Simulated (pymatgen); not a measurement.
# NaMnCl₃ seen with X-rays and with neutrons

NaMnCl₃, trigonal, space group R3̄ (No. 148), a = 6.591 Å and c = 18.627 Å. Both patterns were computed from this one structure by kinematic theory, for Cu Kα radiation (1.5418 Å) and neutrons of 1.225 Å (nuclear scattering alone). The axis Q = 4π sin θ/λ doesn’t depend on the wavelength, so lines of the same planes stand at the same place.

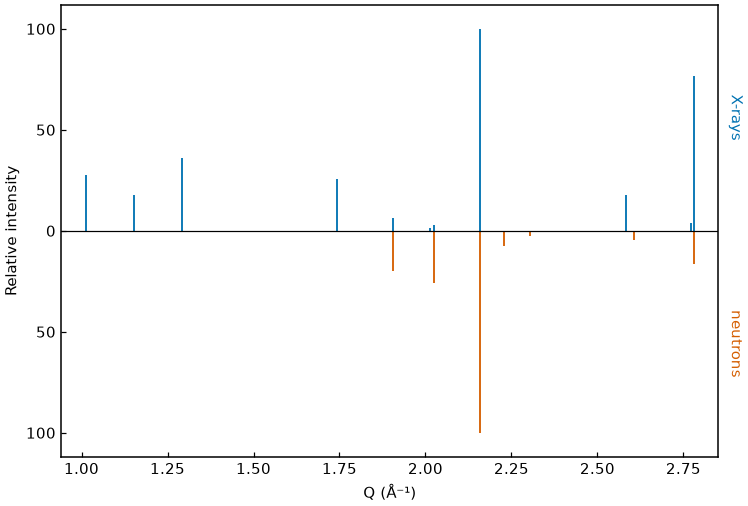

(21̄3), at d = 2.911 Å, is the strongest line with both in the range shown. (21̄6) goes from 77 % with X-rays to 17 % with neutrons. X-rays scatter from electrons, so Mn with 25 of them outweighs Na with 11, and the atoms' scattering falls off towards high Q. Neutrons scatter from nuclei, without such a fall-off, and with scattering lengths that have nothing to do with the number of electrons: −3.7 fm for Mn, 9.6 fm for Cl and 3.6 fm for Na. The negative sign of Mn means a phase opposite to that of the other nuclei. The X-ray pattern was computed with B factors of 0.8 to 1.1 Å², the neutron pattern with B factors of 1.1 to 1.3 Å². Both patterns are scaled to their strongest line in the range shown; lines under about 2 % are missing.

Run times and hardware (pymatgen, NaMnCl3), all on 1 thread of Arm Neoverse V1, shared host:

| run | wall time |
| --- | --- |
| X-ray powder pattern | 1.5 s |
| neutron powder pattern | 1.5 s |
